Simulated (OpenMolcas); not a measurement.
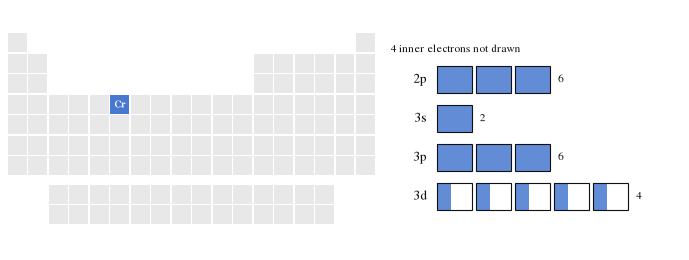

**Figure 1.** Left, the place of chromium in the periodic table; right, the outer shells of the leading configuration of the lowest level: a box for each of the 2l + 1 orbitals, shaded by the share of the shell that is filled, with the electron count at the right.

**Multiconfigurational calculation: Cr²⁺ (part 1 of 2)**

Cr²⁺, among 6 point charges of −1.1 e at 1.66 Å, octahedron (Oh), whose field is part of the energies. Computed at this level: state-averaged CASSCF, active space 4 electrons in the shell 3d, basis ANO-RCC-VDZP, DKH2 scalar Hamiltonian, spin-orbit coupling by RASSI with atomic mean-field integrals (OpenMolcas).

## The input
```
&GATEWAY
Coord
1

Cr 0.0 0.0 0.0
Basis=ANO-RCC-VDZP
Group=XYZ
NoMove
AngMom=0.0 0.0 0.0
AMFI
XField
3 Angstrom 0
1.660000 0.000000 0.000000 -1.100000
0.000000 1.660000 0.000000 -1.100000
0.000000 0.000000 1.660000 -1.100000
&SEWARD
&RASSCF
FileOrb=start.orb
Symmetry=1
Spin=5
nActEl=4 0 0
Inactive=3 6
Ras2=5 0
CIRoot=5 5 1
SDav=5
CIMx=300
Iter=120 100
PrWF=0.3
OrbListing=Nothing
MaxOrb=0
>>> COPY $Project.JobIph JOB001
&RASSCF
FileOrb=start.orb
Symmetry=1
Spin=3
nActEl=4 0 0
Inactive=3 6
Ras2=5 0
CIRoot=45 45 1
SDav=45
CIMx=300
Iter=120 100
PrWF=0.3
OrbListing=Nothing
MaxOrb=0
>>> COPY $Project.JobIph JOB002
&RASSCF
FileOrb=start.orb
Symmetry=1
Spin=1
nActEl=4 0 0
Inactive=3 6
Ras2=5 0
CIRoot=50 50 1
SDav=50
CIMx=300
Iter=120 100
PrWF=0.3
OrbListing=Nothing
MaxOrb=0
>>> COPY $Project.JobIph JOB003
&RASSI
NrOfJobIphs=3 5 45 50
1 2 3 4 5
1 2 3 4 5 6 7 8 9 10 11 12 13 14 15 16 17 18 19 20 21 22 23 24 25 26 27
28 29 30 31 32 33 34 35 36 37 38 39 40 41 42 43 44 45
1 2 3 4 5 6 7 8 9 10 11 12 13 14 15 16 17 18 19 20 21 22 23 24 25 26 27
28 29 30 31 32 33 34 35 36 37 38 39 40 41 42 43 44 45 46 47 48 49 50
IphNames
JOB001
JOB002
JOB003
EJob
SpinOrbit
DIPRint=1.0
SOCoupling=1000.0
Subsets=2
Property=9
'ANGMOM' 1 'ANGMOM' 2 'ANGMOM' 3 'MLTPL  1' 1 'MLTPL  1' 2 'MLTPL  1' 3
'AMFI' 1 'AMFI' 2 'AMFI' 3
SOProperty=3
'ANGMOM' 1 'ANGMOM' 2 'ANGMOM' 3
```

The file start.orb holds starting orbitals from an earlier step. A driver script formed the levels outside the program, from RASSI's spin-orbit matrix and the active-space energies, averaged over the components of each term or state.

Launched with:
```bash
OMP_NUM_THREADS=1 MOLCAS_MEM=1689 MOLCAS_PROJECT=a pymolcas a.inp > a.log  # once for each step of the input, in one work folder
```

## The program's output (extracts)
```
--- SEWARD ---
Basis set label: CR.ANO-RCC...5S4P2D1F.

      Electronic valence basis set:
      ------------------
      Associated Effective Charge  24.000000 au
      Associated Actual Charge     24.000000 au
      Nuclear Model: Point charge

      Shell  nPrim  nBasis  Cartesian Spherical Contaminant
         s      21       5        X
         p      15       4        X
         d      10       2                 X
         f       6       1                 X
                  Relativistic Douglas-Kroll-Hess integrals:
                    - DKH order of Hamiltonian: 2
                    - DKH order of Properties : 0
                  Atomic mean-field integrals
--- RASSCF ---
Wave function specifications:
      -----------------------------

      Number of closed shell electrons          18
      Number of electrons in active shells       4
      Max number of holes in RAS1 space          0
      Max nr of electrons in RAS3 space          0
      Number of inactive orbitals                9
      Number of active orbitals                  5
      Number of secondary orbitals              20
      Spin quantum number                      2.0
      State symmetry                             1
Orbital specifications:
      -----------------------

      Symmetry species                           1   2
                                                ag  au
      Frozen orbitals                            0   0
      Inactive orbitals                          3   6
      Active orbitals                            5   0
      RAS1 orbitals                              0   0
      RAS2 orbitals                              5   0
      RAS3 orbitals                              0   0
      Secondary orbitals                         7  13
      Deleted orbitals                           0   0
      Number of basis functions                 15  19
      Number of CSFs                             5
      Number of root(s) required                 5
      Iter CI   SX   CI       RASSCF       Energy    max ROT     max BLB   max BLB  Level Ln srch  Step   QN
          iter iter root      energy       change     param      element    value   shift minimum  type update
 Nr of preliminary CI iterations:   1
      Total energies have been shifted. Add                -1000.00 au
        1   1    6    0   -53.03880412    0.00E+00  -1.10E-01*   5  11 2 -1.70E-01*  0.49   0.00    SX    NO
        2   1    6    0   -53.08864240   -4.98E-02*  2.63E-02    4  10 2  1.11E-01*  0.64   0.00    SX    NO
        3   1    6    0   -53.09499426   -6.35E-03*  1.47E-02    8  15 1  1.99E-02*  0.59   0.00    SX    NO
        4   1    6    0   -53.09573576   -7.41E-04*  3.70E-03    6  12 2  1.12E-02*  0.61   0.00    SX    NO
        5   1    5    0   -53.09584128   -1.06E-04*  2.20E-03    6  13 1  2.98E-03*  0.61   0.95    QN   YES
        6   1    5    0   -53.09585936   -1.81E-05* -9.83E-04    8  15 1  8.82E-04*  0.61   1.45    LS   YES
        7   1    4    0   -53.09586128   -1.91E-06* -1.99E-04    5  12 1 -2.42E-04*  0.61   1.00    QN   YES
        8   1    4    0   -53.09586146   -1.78E-07*  6.67E-05    4  10 2 -1.02E-04*  0.61   1.29    QN   YES
        9   1    3    0   -53.09586147   -1.91E-08*  4.95E-06    3  10 1 -2.49E-05   0.61   1.12    QN   YES
       10   1    3    0   -53.09586148   -5.54E-10  -8.20E-07    4   7 2  4.39E-06   0.61   1.12    QN   YES
      Convergence after 10 iterations
       11   1    3    0   -53.09586148   -1.57E-11  -8.20E-07    5   8 2  6.77E-07   0.61   1.12    QN   YES
      Natural orbitals and occupation numbers for root  1
      sym 1:   0.000000   1.000000   1.000000   1.000000   1.000000
      Natural orbitals and occupation numbers for root  2
      sym 1:   1.000000   1.000000   0.000000   1.000000   1.000000
      Natural orbitals and occupation numbers for root  3
      sym 1:   0.000000   1.000000   1.000000   1.000000   1.000000
::    RASSCF root number  1 Total energy:  -1053.12003501
::    RASSCF root number  2 Total energy:  -1053.12003501
::    RASSCF root number  3 Total energy:  -1053.07974578
::    RASSCF root number  4 Total energy:  -1053.07974578
::    RASSCF root number  5 Total energy:  -1053.07974578
--- RASSCF ---
Wave function specifications:
      -----------------------------

      Number of closed shell electrons          18
      Number of electrons in active shells       4
      Max number of holes in RAS1 space          0
      Max nr of electrons in RAS3 space          0
      Number of inactive orbitals                9
      Number of active orbitals                  5
      Number of secondary orbitals              20
      Spin quantum number                      1.0
      State symmetry                             1
Orbital specifications:
      -----------------------

      Symmetry species                           1   2
                                                ag  au
      Frozen orbitals                            0   0
      Inactive orbitals                          3   6
      Active orbitals                            5   0
      RAS1 orbitals                              0   0
      RAS2 orbitals                              5   0
      RAS3 orbitals                              0   0
      Secondary orbitals                         7  13
      Deleted orbitals                           0   0
      Number of basis functions                 15  19
      Number of CSFs                            45
      Number of root(s) required                45
      Iter CI   SX   CI       RASSCF       Energy    max ROT     max BLB   max BLB  Level Ln srch  Step   QN
          iter iter root      energy       change     param      element    value   shift minimum  type update
 Nr of preliminary CI iterations:   1
      Total energies have been shifted. Add                -1000.00 au
        1   1    4    0   -52.96229450    0.00E+00   1.29E-02    5  12 1 -1.61E-02*  0.59   0.00    SX    NO
        2   1    6    0   -52.96351513   -1.22E-03*  1.68E-03    6  10 2 -1.72E-02*  0.57   0.00    SX    NO
        3   1    5    0   -52.96366564   -1.51E-04*  1.59E-03    5  12 1 -1.97E-03*  0.57   0.00    SX    NO
        4   1    5    0   -52.96368488   -1.92E-05*  1.98E-04    6  10 2 -2.07E-03*  0.57   0.00    SX    NO
        5   1    5    0   -52.96368737   -2.48E-06* -1.96E-04    5  12 1 -2.50E-04*  0.57   1.02    QN   YES
        6   1    4    0   -52.96368773   -3.66E-07* -2.69E-05    5  12 1 -3.06E-05   0.57   1.14    QN   YES
        7   1    3    0   -52.96368774   -5.64E-09   7.73E-07    6   7 2  3.93E-06   0.57   1.01    QN   YES
      Convergence after  7 iterations
        8   1    3    0   -52.96368774   -1.84E-11   7.73E-07    6   7 2  1.07E-06   0.57   1.01    QN   YES
      Natural orbitals and occupation numbers for root  1
      sym 1:   0.999428   1.886739   0.085683   1.000461   0.027690
      Natural orbitals and occupation numbers for root  2
      sym 1:   0.027691   1.000455   0.999439   1.886708   0.085706
      Natural orbitals and occupation numbers for root  3
      sym 1:   1.887277   0.999388   0.085269   1.000402   0.027663
::    RASSCF root number  1 Total energy:  -1053.06317156
::    RASSCF root number  2 Total energy:  -1053.06317156
::    RASSCF root number  3 Total energy:  -1053.06317156
::    RASSCF root number  4 Total energy:  -1053.03118845
::    RASSCF root number  5 Total energy:  -1053.03118845
::    RASSCF root number  6 Total energy:  -1053.02953581
::    RASSCF root number  7 Total energy:  -1053.02953581
::    RASSCF root number  8 Total energy:  -1053.02953581
::    RASSCF root number  9 Total energy:  -1053.02615108
::    RASSCF root number 10 Total energy:  -1053.02615108
::    RASSCF root number 11 Total energy:  -1053.02615108
::    RASSCF root number 12 Total energy:  -1053.01737913
::    RASSCF root number 13 Total energy:  -1053.01449682
::    RASSCF root number 14 Total energy:  -1052.99795650
::    RASSCF root number 15 Total energy:  -1052.99795650
::    RASSCF root number 16 Total energy:  -1052.99399017
::    RASSCF root number 17 Total energy:  -1052.99399017
::    RASSCF root number 18 Total energy:  -1052.99399017
::    RASSCF root number 19 Total energy:  -1052.98687488
::    RASSCF root number 20 Total energy:  -1052.98687488
::    RASSCF root number 21 Total energy:  -1052.98687488
::    RASSCF root number 22 Total energy:  -1052.97986857
::    RASSCF root number 23 Total energy:  -1052.97986857
::    RASSCF root number 24 Total energy:  -1052.97986857
::    RASSCF root number 25 Total energy:  -1052.96023021
::    RASSCF root number 26 Total energy:  -1052.96023021
::    RASSCF root number 27 Total energy:  -1052.95813649
::    RASSCF root number 28 Total energy:  -1052.95813649
::    RASSCF root number 29 Total energy:  -1052.95813649
::    RASSCF root number 30 Total energy:  -1052.95188602
--- RASSCF ---
Wave function specifications:
      -----------------------------

      Number of closed shell electrons          18
      Number of electrons in active shells       4
      Max number of holes in RAS1 space          0
      Max nr of electrons in RAS3 space          0
      Number of inactive orbitals                9
      Number of active orbitals                  5
      Number of secondary orbitals              20
      Spin quantum number                      0.0
      State symmetry                             1
Orbital specifications:
      -----------------------

      Symmetry species                           1   2
                                                ag  au
      Frozen orbitals                            0   0
      Inactive orbitals                          3   6
      Active orbitals                            5   0
      RAS1 orbitals                              0   0
      RAS2 orbitals                              5   0
      RAS3 orbitals                              0   0
      Secondary orbitals                         7  13
      Deleted orbitals                           0   0
      Number of basis functions                 15  19
      Number of CSFs                            50
      Number of root(s) required                50
      Iter CI   SX   CI       RASSCF       Energy    max ROT     max BLB   max BLB  Level Ln srch  Step   QN
          iter iter root      energy       change     param      element    value   shift minimum  type update
 Nr of preliminary CI iterations:   1
      Total energies have been shifted. Add                -1000.00 au
        1   1    3    0   -52.89828654    0.00E+00  -6.10E-03    8  15 1 -7.54E-03*  0.57   0.00    SX    NO
        2   1    5    0   -52.89857935   -2.93E-04*  8.39E-04    5  11 2 -8.58E-03*  0.56   0.00    SX    NO
        3   1    4    0   -52.89861562   -3.63E-05*  7.62E-04    8  15 1 -9.56E-04*  0.56   0.00    SX    NO
        4   1    5    0   -52.89862027   -4.65E-06* -1.01E-04    5  11 2 -1.05E-03*  0.56   0.00    SX    NO
        5   1    4    0   -52.89862088   -6.02E-07*  8.96E-05    8  15 1 -1.24E-04*  0.56   0.95    QN   YES
        6   1    4    0   -52.89862096   -8.78E-08* -1.79E-05    8  15 1 -1.97E-05   0.56   1.19    QN   YES
        7   1    3    0   -52.89862097   -2.49E-09   3.43E-07    5   8 2  1.76E-06   0.56   1.00    QN   YES
      Convergence after  7 iterations
        8   1    3    0   -52.89862097   -2.73E-12   3.43E-07    5   8 2  4.70E-07   0.56   1.00    QN   YES
      Natural orbitals and occupation numbers for root  1
      sym 1:   1.821544   1.237070   0.045982   0.796625   0.098779
      Natural orbitals and occupation numbers for root  2
      sym 1:   0.092142   0.048518   1.784668   0.733535   1.341137
      Natural orbitals and occupation numbers for root  3
      sym 1:   0.108487   1.853252   0.956723   1.037680   0.043858
::    RASSCF root number  1 Total energy:  -1053.01964106
::    RASSCF root number  2 Total energy:  -1053.01964106
::    RASSCF root number  3 Total energy:  -1053.01964106
::    RASSCF root number  4 Total energy:  -1053.01508668
::    RASSCF root number  5 Total energy:  -1053.01508668
::    RASSCF root number  6 Total energy:  -1052.99549443
::    RASSCF root number  7 Total energy:  -1052.98801382
::    RASSCF root number  8 Total energy:  -1052.98755238
::    RASSCF root number  9 Total energy:  -1052.98755238
::    RASSCF root number 10 Total energy:  -1052.98755238
::    RASSCF root number 11 Total energy:  -1052.98051881
::    RASSCF root number 12 Total energy:  -1052.98051881
::    RASSCF root number 13 Total energy:  -1052.98051881
::    RASSCF root number 14 Total energy:  -1052.96187205
::    RASSCF root number 15 Total energy:  -1052.96187205
::    RASSCF root number 16 Total energy:  -1052.94797484
::    RASSCF root number 17 Total energy:  -1052.94797484
::    RASSCF root number 18 Total energy:  -1052.94797484
::    RASSCF root number 19 Total energy:  -1052.93904963
::    RASSCF root number 20 Total energy:  -1052.93904963
::    RASSCF root number 21 Total energy:  -1052.93667818
::    RASSCF root number 22 Total energy:  -1052.91763308
::    RASSCF root number 23 Total energy:  -1052.91763308
::    RASSCF root number 24 Total energy:  -1052.91763308
::    RASSCF root number 25 Total energy:  -1052.91375041
::    RASSCF root number 26 Total energy:  -1052.91375041
::    RASSCF root number 27 Total energy:  -1052.91375041
::    RASSCF root number 28 Total energy:  -1052.89714809
::    RASSCF root number 29 Total energy:  -1052.89714809
::    RASSCF root number 30 Total energy:  -1052.89714809
```

(Continued in part 2.) Outcome of the run: converged.

Cost: the OpenMolcas run behind this took 27 s (wall time) on one thread of Intel Xeon Platinum 8488C (Sapphire Rapids). The host was shared with other jobs, which can slow a run.
